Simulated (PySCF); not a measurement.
# CH4S (SMILES CS): CCSD(T)/STO-3G

Aim: the vertical ionisation energy of CH4S at CCSD(T)/STO-3G, from 2 runs. 

The calculation is run with PySCF 2.14.0.

5 further runs of the same task are left out: 5 set aside as unsound or not needed.

**Measured values to compare with.**

NIST CCCBDB quotes, for the gas: vertical ionisation energy 9.44 eV.

How close the calculation comes is told below.

## (1) The system as given

CH4S: 6 atoms, total charge 0, spin state singlet. As SMILES, `CS`. The shape is that of a PBE0-D4/def2-TZVP optimisation.

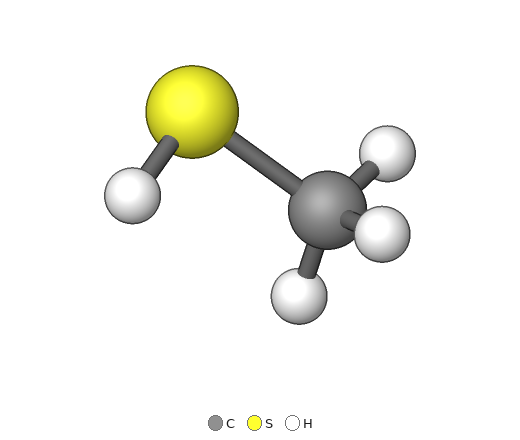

Viewed from a chosen angle; carbon grey, sulfur yellow, hydrogen white.

## (2) The energy at CCSD(T)/STO-3G

File run.py:

```python
from pyscf import gto, scf, cc

mol = gto.M(
    atom=[
    ('C', (-0.144730, -0.282510, -0.375110)),
    ('S', (0.565000, 0.041950, 1.253720)),
    ('H', (-1.183620, 0.040360, -0.430010)),
    ('H', (-0.109440, -1.363350, -0.511920)),
    ('H', (0.439040, 0.186520, -1.166170)),
    ('H', (0.433740, 1.377050, 1.229490)),
],
    basis='sto-3g',
    max_memory=1860,
    verbose=3,
)

hf = scf.RHF(mol)
hf.conv_tol = 1e-10
hf.kernel()
if not hf.converged:
    hf = hf.newton().run(hf.mo_coeff, hf.mo_occ)

mycc = cc.CCSD(hf, frozen=6)
mycc.kernel()
e_t = mycc.ccsd_t()
etot = mycc.e_tot + e_t
print('Final energy', etot)
```

On the command line:

```
OMP_NUM_THREADS=1 python run.py
```

What it wrote:

```text
converged SCF energy = -432.895478818521
E(CCSD) = -433.0042051306916  E_corr = -0.1087263121708268
CCSD(T) correction = -0.000422887884017663
Final energy -433.0046280185756
```

It took 0.56 s on 1 thread of Arm Neoverse V2, shared host; peak memory 0.1 GiB.

## (3) The doublet cation at the same level

File calc.py:

```python
from pyscf import gto, cc

mol = gto.M(
    atom='''
C     -0.273500    -0.533867    -0.708855
S      1.067695     0.079274     2.369187
H     -2.236718     0.076269    -0.812601
H     -0.206812    -2.576358    -0.967389
H      0.829665     0.352472    -2.203742
H      0.819650     2.602247     2.323399
''',
    charge=1,
    verbose=3,
    basis='sto-3g',
    max_memory=1860,
    unit='bohr',
    spin=1,
)

mf = mol.UHF()
mf.conv_tol = 1e-10
mf.kernel()
if not mf.converged:
    mf = mf.newton().run(mf.mo_coeff, mf.mo_occ)

mycc = cc.CCSD(mf, frozen=6)
mycc.kernel()
e_t = mycc.ccsd_t()
etot = mycc.e_tot + e_t
print(f'total energy: {etot:.8f} hartree')
```

On the command line:

```
OMP_NUM_THREADS=1 python calc.py
```

What it wrote:

```text
converged SCF energy = -432.674206391049  <S^2> = 0.758464  2S+1 = 2.0084462
E(UCCSD) = -432.7813068701648  E_corr = -0.1071004791155565
UCCSD(T) correction = -0.000528025692132498
total energy: -432.78183490 hartree
```

Wall time 0.68 s (1 thread of Arm Neoverse V2, shared host); peak memory 0.12 GiB.

## (4) What came out

At CCSD(T)/STO-3G, 6 core orbitals frozen:

| quantity | value |
| --- | --- |
| singlet CH4S: total energy | -433.00463 Eh |
| singlet CH4S: dipole moment (Hartree–Fock density) | 0.98 D |
| singlet CH4S: HOMO energy (Hartree–Fock orbitals) | -7.05 eV |
| singlet CH4S: LUMO energy (Hartree–Fock orbitals) | 12.59 eV |
| singlet CH4S: HOMO–LUMO gap (Hartree–Fock orbitals) | 19.64 eV |
| singlet CH4S: correlation energy (6 core orbitals frozen) | -109.1 mEh |
| singlet CH4S: (T) correction | -0.42 mEh |
| singlet CH4S: T1 diagnostic | 0.004 |
| doublet cation: total energy | -432.78183 Eh |
| doublet cation: HOMO energy (Hartree–Fock orbitals) (highest over α and β) | -19.20 eV |
| doublet cation: LUMO energy (Hartree–Fock orbitals) (lowest over α and β) | -4.97 eV |
| doublet cation: correlation energy (6 core orbitals frozen) | -107.6 mEh |
| doublet cation: (T) correction | -0.53 mEh |
| doublet cation: ⟨S²⟩ of the reference determinant | 0.758 |
| doublet cation: T1 diagnostic | 0.009 |
| vertical ionisation energy (to the doublet cation) | 6.063 eV |

In words: The vertical ionisation energy comes to 6.06 eV (585 kJ/mol). The measured vertical value is 9.44 eV (NIST CCCBDB): this level is 3.38 eV (36 %) too low. In a minimal basis such a difference can be off by several eV, whatever the method. The triples (singlet CH4S) make up 0.4 % of the correlation energy. The triples (doublet cation) make up 0.5 % of the correlation energy.
